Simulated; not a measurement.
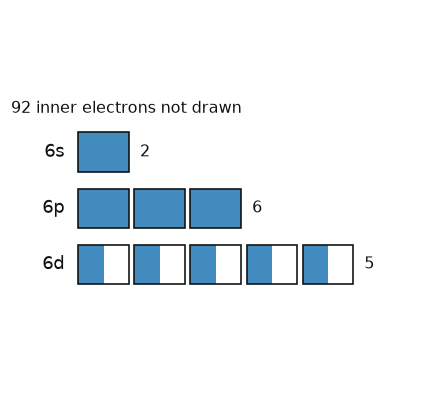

*The outer shells as the input fills them: a box for each of the 2l + 1 orbitals, shaded by the share of the shell that is filled, with the electron count at the right.*

**Atomic calculation, with input and output: Ds⁵⁺**

Ds⁵⁺ (Z = 110, 105 electrons) in the configuration [Rn] 5f14 6d5 (open shells shared over both j by 2j + 1). Computed at this level: Dirac Kohn-Sham, BLYP, spin-unpolarised, spherical densities, finite nucleus (the in-house radial solver).

**The input**
```
Z 110
configuration [Rn] 5f14 6d5
relativity Dirac
functional b88,lyp
spin unpolarised
j_filling average
nucleus finite rms 6.0522 fm
c 137.035999084
```

Energies in input and log are in hartree, lengths in bohr (the nuclear radius in fm).

Hardware: 1 CPU thread, shared host.

**The program's output**
```
1s1/2   1   2.0000       -6698.15868211
2s1/2   1   2.0000       -1350.32936562
2p1/2   1   2.0000       -1315.19695378
2p3/2   1   4.0000        -955.55185351
3s1/2   1   2.0000        -361.26433713
3p1/2   1   2.0000        -344.00432276
3p3/2   1   4.0000        -257.44128232
3d3/2   1   4.0000        -230.18382754
3d5/2   1   6.0000        -215.04476629
4s1/2   1   2.0000        -103.43565915
4p1/2   1   2.0000         -95.01462196
4p3/2   1   4.0000         -70.54676623
4d3/2   1   4.0000         -57.37160206
4d5/2   1   6.0000         -53.34150341
4f5/2   1   6.0000         -36.02683221
4f7/2   1   8.0000         -34.85060634
5s1/2   1   2.0000         -27.77691189
5p1/2   1   2.0000         -24.05165580
5p3/2   1   4.0000         -17.15612461
5d3/2   1   4.0000         -11.71375760
5d5/2   1   6.0000         -10.72682085
5f5/2   1   6.0000          -4.37819325
5f7/2   1   8.0000          -4.17994556
6s1/2   1   2.0000          -6.54197169
6p1/2   1   2.0000          -5.23647948
6p3/2   1   4.0000          -3.84491173
6d3/2   1   2.0000          -2.31890386
6d5/2   1   3.0000          -2.19034856
Etot -45057.86193068969
Ekin 63026.04136289136
Encl -123353.99951339766
Eh 15947.306987585955
Exc -677.21076776934
err 7.061250497079431e-09
it 15
```

**Orbitals**

| orbital | occupation | energy (eV) | ⟨r⟩ (bohr) | outer maximum (bohr) |
| --- | --- | --- | --- | --- |
| 1s | 2 | −182266.2 | 0.01017 | 0.00554 |
| 2s | 2 | −36744.3 | 0.04172 | 0.0359 |
| 2p1/2 | 2 | −35788.3 | 0.03253 | 0.0237 |
| 2p3/2 | 4 | −26001.9 | 0.04556 | 0.0353 |
| 3s | 2 | −9830.5 | 0.1103 | 0.103 |
| 3p1/2 | 2 | −9360.8 | 0.1021 | 0.0938 |
| 3p3/2 | 4 | −7005.3 | 0.1253 | 0.116 |
| 3d3/2 | 4 | −6263.6 | 0.1069 | 0.0882 |
| 3d5/2 | 6 | −5851.7 | 0.1133 | 0.0937 |
| 4s | 2 | −2814.6 | 0.2368 | 0.228 |
| 4p1/2 | 2 | −2585.5 | 0.2324 | 0.222 |
| 4p3/2 | 4 | −1919.7 | 0.2750 | 0.264 |
| 4d3/2 | 4 | −1561.2 | 0.2666 | 0.250 |
| 4d5/2 | 6 | −1451.5 | 0.2781 | 0.261 |
| 4f5/2 | 6 | −980.340 | 0.2577 | 0.214 |
| 4f7/2 | 8 | −948.333 | 0.2630 | 0.218 |
| 5s | 2 | −755.848 | 0.4706 | 0.456 |
| 5p1/2 | 2 | −654.479 | 0.4789 | 0.461 |
| 5p3/2 | 4 | −466.842 | 0.5639 | 0.540 |
| 5d3/2 | 4 | −318.748 | 0.5994 | 0.560 |
| 5d5/2 | 6 | −291.892 | 0.6255 | 0.582 |
| 6s | 2 | −178.016 | 0.9732 | 0.913 |
| 6p1/2 | 2 | −142.492 | 1.042 | 0.962 |
| 5f5/2 | 6 | −119.137 | 0.7414 | 0.634 |
| 5f7/2 | 8 | −113.742 | 0.7593 | 0.647 |
| 6p3/2 | 4 | −104.625 | 1.261 | 1.15 |
| 6d3/2 | 2 | −63.101 | 1.564 | 1.37 |
| 6d5/2 | 3 | −59.602 | 1.641 | 1.44 |

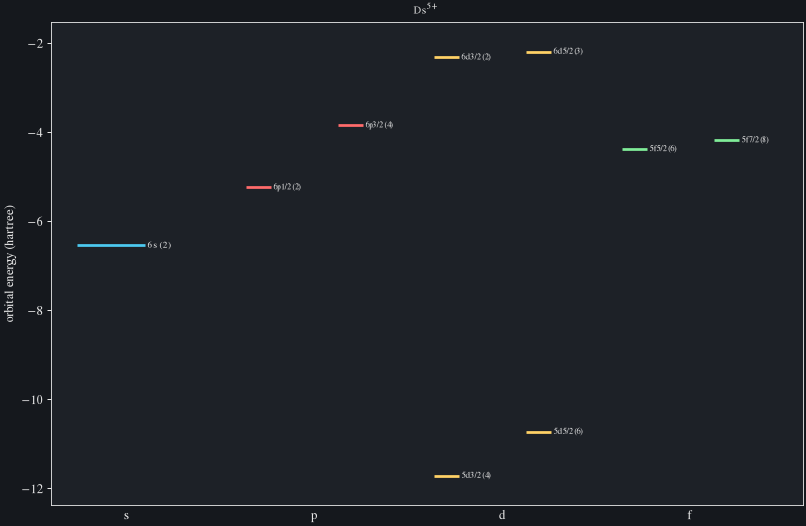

*The outer levels are drawn by angular momentum (occupations in brackets, the lower j at the left of each column).*

The highest occupied level is 6d5/2 at −2.19 hartree. The highest 6 occupied levels, from the top down, are 6d5/2 (−2.19 hartree), 6d3/2 (−2.32 hartree), 6p3/2 (−3.84 hartree), 5f7/2 (−4.18 hartree), 5f5/2 (−4.38 hartree), 6p1/2 (−5.24 hartree). Spin-orbit splittings: 6d 0.129 hartree, 5f 0.198 hartree, 6p 1.39 hartree, 5d 0.987 hartree.

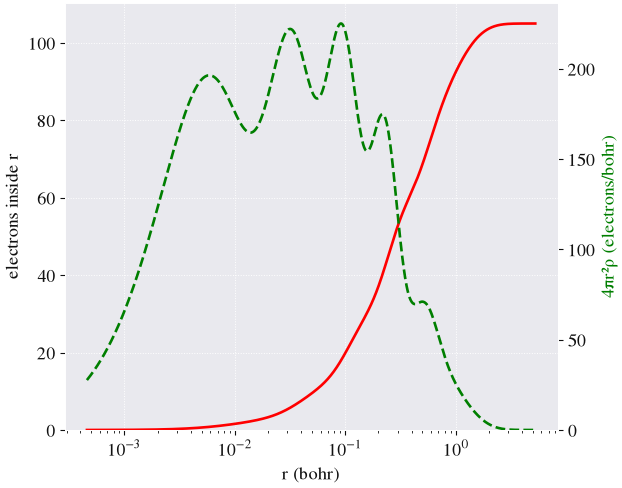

*The number of electrons inside radius r (solid) and the radial density 4πr²ρ (dashed).*

The count levels off at 105 electrons. Half of them lie within 0.298 bohr, 90 % within 1.09 bohr and 99 % within 2.09 bohr. The radial density has minima at 0.0138, 0.0556, 0.159 and 0.428 bohr, where the count stands at 2.2, 10.6, 30.4 and 63.5; these part the shells that the density resolves.

**Results in brief**

```tsv
quantity	value
outcome	converged
total energy	−45057.8619 hartree
kinetic energy	63026.0414 hartree
electron–nucleus energy	−123353.9995 hartree
Hartree energy	15947.3070 hartree
exchange–correlation energy	−677.210768 hartree
radius at density 0.001 e/bohr³	3.25 bohr
SCF iterations	15
```

Time and hardware: the run behind this needed 0.24 s (wall time) on one thread (processor not recorded).
